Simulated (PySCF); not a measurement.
# UTPSS/aug-cc-pVTZ run of NH (imidogen)

What is the vertical ionisation energy of NH (imidogen) at UTPSS/aug-cc-pVTZ? 

Program for the calculation: PySCF 2.14.0.

3 further runs of the same task are left out: 3 set aside as unsound or not needed. Runs told in other sessions of the task aren't counted.

**Experimental background.**

Q: What is the bond length?
A: The isotope-independent Born–Oppenheimer equilibrium distance is 103.606721 ± 0.000013 pm, derived from a Dunham analysis of rotational and ro-vibrational data for NH, ¹⁵NH, ND and ¹⁵ND [1].

Q: What are the rotational constants of ¹⁵ND?
A: Millimetre and submillimetre-wave spectroscopy of a discharge in ¹⁵N₂, D₂ and argon, in a cell cooled by liquid nitrogen, gives B₀ = 261083.4809 ± 0.0096 MHz and B₁ = 253597.797 ± 0.024 MHz, with 1σ statistical errors [1]. Zero-point motion places B₀ about 1.4 % below the equilibrium constant, as half the step from B₀ to B₁ shows.

Q: How large is the spin-spin splitting?
A: For ¹⁵ND in v = 0, the same spectra give the electron spin-spin parameter λ₀ = 27544.852 ± 0.022 MHz [1]; the zero-field splitting D is 2λ.

Q: What are the hyperfine constants?
A: In v = 0 of ¹⁵ND, the Fermi contact constants b_F are −26.519 ± 0.020 MHz for ¹⁵N and −10.062 ± 0.021 MHz for D, and the dipolar constants c are 95.154 ± 0.056 MHz and 14.236 ± 0.078 MHz [1]. The deuterium quadrupole coupling eQq is 0.271 ± 0.093 MHz [1], so its 1σ error is about a third of the value.

Q: Where does NH emit?
A: A peak at 336.0 nm in the optical emission of an Ar/H₂/N₂ hollow cathode discharge is attributed, with reference to earlier work, to the A ³Π–X ³Σ⁻ band [2]. It is the position of an emission band, not a vertical excitation energy.

Sources

[1] "The rotational spectrum of $^{15}$ND. Isotopic-independent Dunham-type analysis of the imidogen radical" (2018, arXiv:1811.02370)
[2] "Generation of Ammonia in a Pulsed Hollow Cathode Discharge Operated in an Ar/H2/N2 Gas Mixture Detected by Fourier Transform Infrared" (2024, doi:10.1021/acssuschemeng.4c08054)

The runs below aren't set against these values.

## 1. The molecule

The species is NH (2 atoms), meant as a triplet with charge 0. As SMILES, `[NH]`. Geometry: the measured bond length.

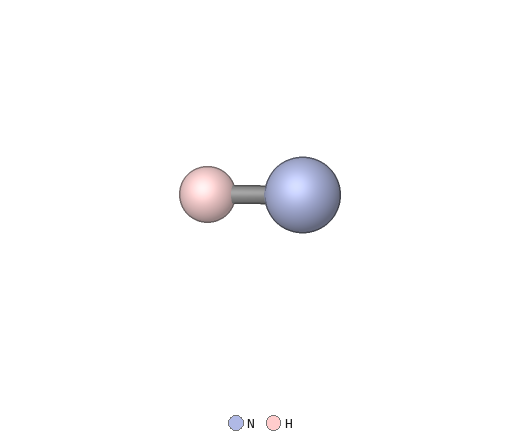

Viewed from a chosen angle; nitrogen light blue, hydrogen pink.

## 2. The energy at UTPSS/aug-cc-pVTZ

The input, run.py:

```python
from pyscf import gto, dft

molecule = gto.M(
    atom='''
N        0.000000       0.000000       0.000000
H        0.000000       0.000000       1.036210
''',
    basis='aug-cc-pvtz',
    spin=2,
    verbose=4,
    max_memory=1860,
)

calc0 = dft.UKS(molecule, xc='tpss')
calc0.conv_tol = 1e-10
calc0.grids.level = 5
calc0.kernel()
if not calc0.converged:
    calc0 = calc0.newton().run(calc0.mo_coeff, calc0.mo_occ)

e_final = calc0.e_tot
print('E = %.10f Eh' % e_final)
```

On the command line:

```bash
OMP_NUM_THREADS=1 python run.py
```

The log of the run:

```text
PySCF version 2.14.0

[INPUT] num. atoms = 2
[INPUT] num. electrons = 8
[INPUT] charge = 0
[INPUT] spin (= nelec alpha-beta = 2S) = 2
[INPUT] symmetry False subgroup None
[INPUT] Mole.unit = angstrom
[INPUT] Symbol           X                Y                Z      unit          X                Y                Z       unit  Magmom
[INPUT]  1 N      0.000000000000   0.000000000000   0.000000000000 AA    0.000000000000   0.000000000000   0.000000000000 Bohr   0.0
[INPUT]  2 H      0.000000000000   0.000000000000   1.036210000000 AA    0.000000000000   0.000000000000   1.958153107536 Bohr   0.0

nuclear repulsion = 3.57479707437682
number of shells = 22
number of NR pGTOs = 83
number of NR cGTOs = 69
basis = aug-cc-pvtz
ecp = {}

******** <class 'pyscf.dft.uks.UKS'> ********
method = UKS
initial guess = minao
damping factor = 0
level_shift factor = 0
DIIS = <class 'pyscf.scf.diis.CDIIS'>
diis_start_cycle = 1
diis_space = 8
diis_damp = 0
SCF conv_tol = 1e-10
SCF conv_tol_grad = None
SCF max_cycles = 50
direct_scf = True
direct_scf_tol = 1e-13
number electrons alpha = 5  beta = 3
XC library pyscf.dft.libxc version 7.0.0
    S. Lehtola, C. Steigemann, M. J.T. Oliveira, and M. A.L. Marques.,  SoftwareX 7, 1–5 (2018)
XC functionals = tpss
    J. Tao, J. P. Perdew, V. N. Staroverov, and G. E. Scuseria.,  Phys. Rev. Lett. 91, 146401 (2003)
    J. Tao, J. P. Perdew, V. N. Staroverov, and G. E. Scuseria.,  Phys. Rev. Lett. 91, 146401 (2003)
radial grids:
    Treutler-Ahlrichs [JCP 102, 346 (1995); DOI:10.1063/1.469408] (M4) radial grids

becke partition: Becke, JCP 88, 2547 (1988); DOI:10.1063/1.454033
pruning grids: <function nwchem_prune>
grids dens level: 5
symmetrized grids: False
atomic radii adjust function: <function treutler_atomic_radii_adjust>
small_rho_cutoff = 0
Set gradient conv threshold to 1e-05
tot grids = 65656
init E= -55.1161142040504
[... the frontier-level lines of each cycle are left out ...]


cycle= 1 E= -55.2461672233542  delta_E= -0.13  |g|= 0.131  |ddm|= 0.628
cycle= 2 E= -55.2536522251905  delta_E= -0.00749  |g|= 0.0663  |ddm|= 0.125
cycle= 3 E= -55.2550901091687  delta_E= -0.00144  |g|= 0.0308  |ddm|= 0.052
cycle= 4 E= -55.255509930675  delta_E= -0.00042  |g|= 0.00978  |ddm|= 0.0239
cycle= 5 E= -55.2555584194162  delta_E= -4.85e-05  |g|= 0.000705  |ddm|= 0.00728
cycle= 6 E= -55.255558804507  delta_E= -3.85e-07  |g|= 0.000169  |ddm|= 0.00118
cycle= 7 E= -55.2555588330548  delta_E= -2.85e-08  |g|= 3.7e-05  |ddm|= 0.000268
cycle= 8 E= -55.2555588345199  delta_E= -1.47e-09  |g|= 3.16e-06  |ddm|= 5.73e-05
cycle= 9 E= -55.255558834528  delta_E= -8.19e-12  |g|= 2.26e-07  |ddm|= 4.34e-06
Extra cycle  E= -55.255558834528  delta_E= 8.53e-14  |g|= 2.22e-07  |ddm|= 3.27e-07
converged SCF energy = -55.255558834528  <S^2> = 2.0066003  2S+1 = 3.004397
E = -55.2555588345 Eh
```

It took 11 s on 1 thread of Arm Neoverse V1, shared host; peak memory 0.36 GiB.

## 3. The doublet cation

The input, run.py:

```python
from pyscf import gto, dft

molecule = gto.Mole()
molecule.atom = '''
N    0.000000   0.000000   0.000000
H    0.000000   0.000000   1.036210
'''
molecule.charge = 1
molecule.max_memory = 1860
molecule.basis = 'aug-cc-pvtz'
molecule.verbose = 3
molecule.spin = 1
molecule.build()

mf = dft.UKS(molecule)
mf.xc = 'tpss'
mf.conv_tol = 1e-10
mf.grids.level = 5
mf.kernel()
if not mf.converged:
    mf = mf.newton().run(mf.mo_coeff, mf.mo_occ)

etot = mf.e_tot
print('Final energy', etot)
```

On the command line:

```bash
OMP_NUM_THREADS=1 python run.py
```

The log of the run:

```text
WARN: HOMO -0.2309669175293 >= LUMO -0.230966917529299

converged SCF energy = -54.7520988413397  <S^2> = 0.75298735  2S+1 = 2.0029851
Final energy -54.752098841339716
```

Wall time 11 s (1 thread of Arm Neoverse V1, shared host); peak memory 0.36 GiB.

## 4. Summary of results

At UTPSS/aug-cc-pVTZ:

| quantity | value |
| --- | --- |
| triplet NH: total energy | -55.25556 Eh |
| triplet NH: dipole moment | 1.51 D |
| triplet NH: HOMO energy (highest over α and β) | -8.06 eV |
| triplet NH: LUMO energy (lowest over α and β) | -3.67 eV |
| triplet NH: ⟨S²⟩ | 2.007 |
| doublet cation: total energy | -54.75210 Eh |
| doublet cation: HOMO energy (highest over α and β) | -20.78 eV |
| doublet cation: LUMO energy (lowest over α and β) | -19.33 eV |
| doublet cation: ⟨S²⟩ | 0.753 |
| vertical ionisation energy (to the doublet cation) | 13.700 eV |

**Reading.** Removing an electron at fixed nuclei costs 13.70 eV (1322 kJ/mol).
